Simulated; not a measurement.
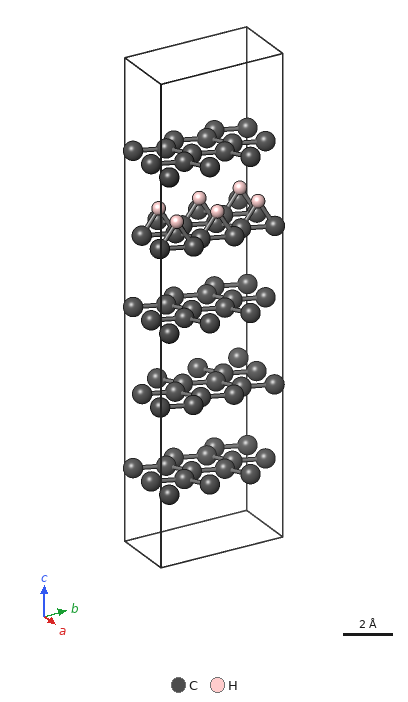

Figure 1. The structure (ball-and-stick view of the 2 × 3 repeat of the cell, with the vacuum cut short, seen slightly off an axis). Near neighbours in the crystal (not all of them lie inside the picture): C has 3 C at 1.42 Å; C has 3 C at 1.41 to 1.45 Å and 1 H at 1.31 Å; H has 2 C at 1.31 Å.

## Single-point calculation of C$_{10}$H

The run: single-point calculation of C$_{10}$H (slab, 11 atoms in the cell). Method and program: DFT, PBE, dispersion d3bj, plane waves, PAW, no spin polarisation.

The structure derives from a Materials Project entry.

Input
```yaml
crystal:
  lattice:
    - [2.4655379968, 0.0, 0.0]
    - [-1.2327689984, 2.1341461181, 0.0]
    - [0.0, 0.0, 32.5979680033]
  atoms:
    - { symbol: C, position: [0.0833101796, 0.1666203592, 0.2607524494] }
    - { symbol: C, position: [0.4166898204, 0.8333796408, 0.2607524494] }
    - { symbol: C, position: [0.5833101796, 0.1666203592, 0.3650391026] }
    - { symbol: C, position: [0.9166898204, 0.8333796408, 0.3650391026] }
    - { symbol: C, position: [0.0833938357, 0.1667876715, 0.4690100104] }
    - { symbol: C, position: [0.4166061643, 0.8332123285, 0.4690100104] }
    - { symbol: C, position: [0.5798555836, 0.1597111673, 0.569809102] }
    - { symbol: C, position: [0.9201444164, 0.8402888327, 0.569809102] }
    - { symbol: C, position: [0.0835699049, 0.1671398097, 0.6708174609] }
    - { symbol: C, position: [0.4164300951, 0.8328601903, 0.6708174609] }
    - { symbol: H, position: [0.75, 0.5, 0.6034349064] }
kpoints:
  mp_grid: { grid: [12, 12, 1] }
hamiltonian:
  xc: pbe
  dispersion: d3bj
scf:
  occupations: { method: gaussian, width: 0.1 }
output:
  forces: true
  eigenvalues: true
efield:
  axis: 3
  dipole_correction: true
  ramp_width: 0.04
accuracy: high
```

Command:
```bash
dft run input.yaml --threads 1 --pin off --max-ram 2560MiB --backend cpu --events-out ev --progress --plain --runs-dir out
```

What the program printed
```
Engine: dft, x86_64-unknown-linux-gnu
Pseudopotentials: kind: paw
Pseudopotential: C, paw, valence charge 4, recommended cutoff 420 eV (normal), C.paw
Pseudopotential: H, paw, valence charge 1, recommended cutoff 420 eV (normal), H.paw
Functional definition: PBE
  parameter kappa = 0.804
  parameter beta = 0.06672455060314922
  exchange = pbe_x(kappa = kappa, mu = beta*pi^2/3)
  correlation = pbe_c(beta = beta)
Crystal: 11 atoms, lattice volume = 171.525 Å³
Basis set: ecut = 420 eV, 3239 PW (Γ), exchange–correlation on 40×40×500 points (8 copies of the dense FFT grid, shifted against one another)
Bands: 32, of which v1, the nominal top of the filled ones, is band 21 counted from 1 (20 counted from 0)
Symmetry: 4 space group operations
Space group: Cmm2 (ITA 35), of the structure as read, at distance tolerance 5.6e-5 Å
k-points: 43 of 144
Non-local potential: C, projectors of the file, l = 0: 2, l = 1: 2, l = 2: 1
Non-local potential: H, projectors of the file, l = 0: 2, l = 1: 1
PAW form: soft (Blöchl's): semilocal exchange-correlation on the pseudo side does not see the compensation charge
PAW one-centre angular grid: C, 110 points (default); XC on 64 Gauss nodes
PAW one-centre angular grid: H, 110 points (default); XC on 64 Gauss nodes
Initial density: superposition of atomic densities (neutral atoms: chi_scale 0, normalization atom), corrected by the library's trained network
Initial wavefunctions: pseudopotential atomic-orbital guess
Functional: x = pbe(κ = 0.804, μ = 0.2195149727645171), c = pbe(β = 0.06672455060314922)
SCF iter   1: F=—  HF=-2524.424307 eV  |F-HF|=—  |Δ(HF+E_count)|=         —  Δρ=8.11e-3  dr2=6.26e-1  ethr=1.77e-3  p=-0.021 e·Å  D=-2.23e-2 V/Å  ΔV_dip=0.73 eV  dr2_dipole=2.60e-1  V_vac-E_F(+/−)=4.89/4.16 eV  ⟨swp⟩=11.0  Hψ=8913  notcnv=0  defer=22
efield: sawtooth ramp at fractional position 0.9458 (placed from the atoms, in the widest stretch of the axis that holds none; the zero of the levels goes with the place), width 0.0400; the density the first Hamiltonian is built on has a dipole p = -0.021 e·Å; the dipole correction subtracts the counter field D = -2.23e-2 V/Å, which shifts the + side's vacuum level by +0.73 eV against the − side's; the planar-averaged density in the ramp window peaks in size at 8.4e-6 e/Å³
preconditioner: auto → LDOS  [insulator: Δε(μ)=0.140 eV  Ē_g=15.667 eV  σ=0.100 eV  W_gap=0.57  n_scr=22 (ndim 8)  ℏωp=18.2 eV  f_vac=0.484  D(μ)=0.38/eV (n_scr^D=6)  ε∞_Penn≈2.3  β→1.0]
SCF iter   2: F=—  HF=-2524.346867 eV  |F-HF|=—  |Δ(HF+E_count)|=   7.74e-2  Δρ=4.50e-3  dr2=1.35e-1  ethr=1.53e-3  p=0.037 e·Å  D=3.86e-2 V/Å  ΔV_dip=-1.26 eV  dr2_dipole=3.30e-3  V_vac-E_F(+/−)=3.17/4.43 eV  ⟨swp⟩=3.2  Hψ=2576  notcnv=0  defer=215
SCF iter   3: F=—  HF=-2524.329947 eV  |F-HF|=—  |Δ(HF+E_count)|=   1.69e-2  Δρ=2.85e-3  dr2=1.36e-1  ethr=3.29e-4  p=0.025 e·Å  D=2.61e-2 V/Å  ΔV_dip=-0.85 eV  dr2_dipole=6.25e-2  V_vac-E_F(+/−)=3.23/4.09 eV  ⟨swp⟩=2.8  Hψ=2532  notcnv=0  defer=212
SCF iter   4: F=—  HF=-2524.331069 eV  |F-HF|=—  |Δ(HF+E_count)|=   1.12e-3  Δρ=3.78e-3  dr2=4.60e-1  ethr=3.29e-4  p=0.044 e·Å  D=4.63e-2 V/Å  ΔV_dip=-1.51 eV  dr2_dipole=2.46e-1  V_vac-E_F(+/−)=2.99/4.50 eV  ⟨swp⟩=2.6  Hψ=2002  notcnv=0  defer=211  recentre
SCF iter   5: F=—  HF=-2524.316908 eV  |F-HF|=—  |Δ(HF+E_count)|=   1.42e-2  Δρ=8.22e-4  dr2=1.60e-2  ethr=3.29e-4  p=0.030 e·Å  D=3.21e-2 V/Å  ΔV_dip=-1.05 eV  dr2_dipole=5.56e-3  V_vac-E_F(+/−)=3.21/4.26 eV  ⟨swp⟩=1.7  Hψ=1591  notcnv=0  defer=212
SCF iter   6: F=—  HF=-2524.316429 eV  |F-HF|=—  |Δ(HF+E_count)|=   4.79e-4  Δρ=4.83e-4  dr2=4.78e-3  ethr=3.90e-5  p=0.033 e·Å  D=3.46e-2 V/Å  ΔV_dip=-1.13 eV  dr2_dipole=1.61e-3  V_vac-E_F(+/−)=3.17/4.30 eV  ⟨swp⟩=1.5  Hψ=1394  notcnv=0  defer=211
SCF iter   7: F=—  HF=-2524.316237 eV  |F-HF|=—  |Δ(HF+E_count)|=   1.92e-4  Δρ=8.37e-5  dr2=7.29e-5  ethr=1.17e-5  p=0.032 e·Å  D=3.34e-2 V/Å  ΔV_dip=-1.09 eV  dr2_dipole=5.01e-6  V_vac-E_F(+/−)=3.19/4.28 eV  ⟨swp⟩=1.1  Hψ=1141  notcnv=0  defer=211
SCF iter   8: F=—  HF=-2524.316173 eV  |F-HF|=—  |Δ(HF+E_count)|=   6.40e-5  Δρ=3.96e-5  dr2=3.74e-5  ethr=1.78e-7  p=0.032 e·Å  D=3.32e-2 V/Å  ΔV_dip=-1.08 eV  dr2_dipole=1.84e-5  V_vac-E_F(+/−)=3.20/4.29 eV  ⟨swp⟩=2.0  Hψ=1689  notcnv=0  defer=211
SCF iter   9: F=—  HF=-2524.316173 eV  |F-HF|=—  |Δ(HF+E_count)|=   3.33e-7  Δρ=2.45e-5  dr2=1.83e-5  ethr=9.13e-8  p=0.031 e·Å  D=3.32e-2 V/Å  ΔV_dip=-1.08 eV  dr2_dipole=1.06e-5  V_vac-E_F(+/−)=3.20/4.28 eV  ⟨swp⟩=1.0  Hψ=1140  notcnv=0  defer=211
SCF iter  10: F=—  HF=-2524.316172 eV  |F-HF|=—  |Δ(HF+E_count)|=   2.14e-7  Δρ=9.44e-6  dr2=3.06e-6  ethr=4.47e-8  p=0.031 e·Å  D=3.32e-2 V/Å  ΔV_dip=-1.08 eV  dr2_dipole=1.70e-6  V_vac-E_F(+/−)=3.20/4.29 eV  ⟨swp⟩=1.2  Hψ=1159  notcnv=0  defer=211
SCF iter  11: F=—  HF=-2524.316172 eV  |F-HF|=—  |Δ(HF+E_count)|=   1.56e-8  Δρ=2.02e-6  dr2=1.34e-7  ethr=7.46e-9  p=0.032 e·Å  D=3.32e-2 V/Å  ΔV_dip=-1.08 eV  dr2_dipole=9.84e-8  V_vac-E_F(+/−)=3.20/4.29 eV  ⟨swp⟩=1.5  Hψ=1242  notcnv=0  defer=211
SCF iter  12: F=-2524.316172 eV  HF=-2524.316172 eV  |F-HF|=6.04e-9  |Δ(HF+E_count)|=   2.01e-8  Δρ=7.63e-7  dr2=2.20e-9  ethr=2.44e-10  p=0.032 e·Å  D=3.32e-2 V/Å  ΔV_dip=-1.08 eV  dr2_dipole=2.76e-10  V_vac-E_F(+/−)=3.20/4.29 eV  ⟨swp⟩=22.5  Hψ=9087  notcnv=0
SCF 1 converged in 12 iterations: F = -2524.316172 eV  dr2 = 2.20e-9
  greatest PAW one-centre occupation: 0.673 electrons in one spin orbital (limit 2), on the C atom at site 3 (counted from 0), in its partial waves of l = 0
```

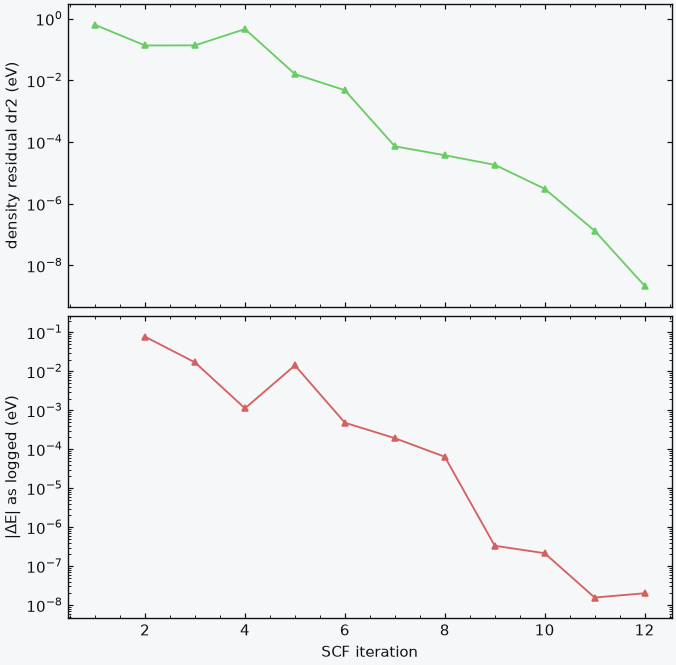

Figure 2. Convergence of the self-consistent field: density residual dr2 and size of the energy change against the SCF iteration. The residual comes down, with one marked jump up, by a factor of about 3, at step 4.

```
SCF converged after 12 iterations
Free energy (F): -2524.316172 eV
Harris-Foulkes:  -2524.316172 eV  (|F-HF|=6.04e-9)
Internal energy: -2524.309908 eV  (E = F + TS)
E sigma→0 (E₀):  -2524.313040 eV
Entropy (-TS):   -0.006264 eV (-0.569 meV/atom)
Fermi energy:    2.228246 eV
Dipole field:    D = 0.033272 V/Å  (p = 0.031538 e·Å, saw-weighted, corrected)
Work function:   Φ+ = 3.2018 eV   Φ− = 4.2864 eV
Levels:          The Fermi level and band energies are counted from a zero that moves with the ramp; work functions are not
--- Per-component energies (eV) ---
  E_band       = -309.880225
  E_kinetic    = 930.198996
  E_local      = -40356.100852  (includes V_loc(G=0)·N_el)
  E_nonlocal   = 274.688311
  E_hartree    = 19759.649832
  E_xc         = -490.918271
  E_vxc        = -608.605380  (∫ρ·V_xc dr)
  E_paw        = -994.333256  (= ΣΔE_a)
  E_vpaw       = -69.153858  (= ΣTr[D̂ρ^β])
  E_aug_tail   = -0.001034  (compensation charges beyond the density's cutoff)
  E_efield     = 0.000525  (sawtooth field / dipole correction)
  E_vefield    = -0.204672  (∫n·V_field dr)
  E_ewald      = 18353.978199
  E_disp       = -1.472357  (pairwise vdW)
  E_smearing   = -0.006264  (= −TS)
  E_closure    = 0.000000  (closes the sum)
  Σ components = -2524.316172   (vs F -2524.316172, Δ=0.00e0)
--- Forces (eV/Å), atoms counted from 1 ---
  atom   1  C      0.00000000    -0.02766442     0.00143104
  atom   2  C      0.00000000     0.02766442     0.00143104
  atom   3  C      0.00000000     0.02543850    -0.00104718
  atom   4  C      0.00000000    -0.02543850    -0.00104718
  atom   5  C      0.00000000    -0.00047701    -0.00168416
  atom   6  C      0.00000000     0.00047701    -0.00168416
  atom   7  C      0.00000000     0.00460498     0.00138188
  atom   8  C      0.00000000    -0.00460498     0.00138188
  atom   9  C      0.00000000     0.00335116     0.00072607
  atom  10  C      0.00000000    -0.00335116     0.00072607
  atom  11  H      0.00000000    -0.00000000    -0.00162850
  max |Σ_I F_I| component: 1.32e-5 eV/Å
--- Band table (eV; the first three rows and the last of 43) ---
  k-point 0: bands = ["-20.0173", "-18.4520", "-17.5709", "-17.3647", "-17.2292", "-9.6463", "-6.5287", "-6.0913", "-5.5059", "-4.7901", "-2.9750", "-2.7753", "-1.9438", "-1.8896", "-1.0489", "-1.0364", "-0.8449", "-0.8361", "-0.7915", "-0.7864", "3.1131", "5.0788", "5.7920", "6.0276", "6.8781", "7.3850", "7.8013", "8.0620", "8.8591", "9.0141", "9.3301", "9.3922"]
  k-point 1: bands = ["-19.8486", "-18.2876", "-17.4063", "-17.2002", "-17.0659", "-9.4660", "-6.3352", "-5.8943", "-5.3124", "-4.6000", "-3.4481", "-3.2996", "-2.5949", "-2.2336", "-1.7008", "-1.4888", "-1.4377", "-1.3775", "-1.1849", "-1.1310", "3.2367", "5.2863", "6.0137", "6.2493", "7.0950", "7.5808", "8.0060", "8.2650", "9.1826", "9.4499", "9.5418", "9.5738"]
  k-point 2: bands = ["-19.3444", "-17.7962", "-16.9141", "-16.7085", "-16.5774", "-8.9623", "-5.7943", "-5.3526", "-5.0512", "-4.6897", "-4.2344", "-4.0666", "-4.0232", "-3.3413", "-3.1312", "-3.0751", "-3.0372", "-2.1756", "-1.9808", "-1.9262", "3.5226", "5.8888", "6.6778", "6.9020", "7.7404", "7.9496", "8.3147", "8.6768", "8.7104", "9.4625", "9.8359", "10.1519"]
  k-point 42: bands = ["-15.8222", "-14.1604", "-13.2754", "-13.0720", "-12.9668", "-10.2830", "-9.5459", "-9.4206", "-8.5481", "-8.3505", "-8.2678", "-7.8885", "-6.9857", "-6.7764", "-6.7079", "-4.6647", "-1.6991", "-1.0808", "-0.6396", "-0.1146", "2.4521", "3.9526", "4.5686", "4.9432", "5.3838", "6.7567", "9.6480", "11.0802", "11.6094", "12.0178", "12.0800", "12.1409"]
```

Key numbers

```csv
quantity,value
outcome,converged
electrons treated,41
free energy,−2524.3162 eV
Fermi energy,2.228 eV
gap on the k-point mesh,none (metallic)
largest force (length of the vector),0.028 eV/Å
hardware,"1 thread of Intel Xeon (Granite Rapids), 32 GiB of memory available, shared host"
wall time,13 s
peak memory,0.54 GiB
```

Notes

Settings chosen away from the usual ones: accuracy set to high; basis.ecutwfc removed.
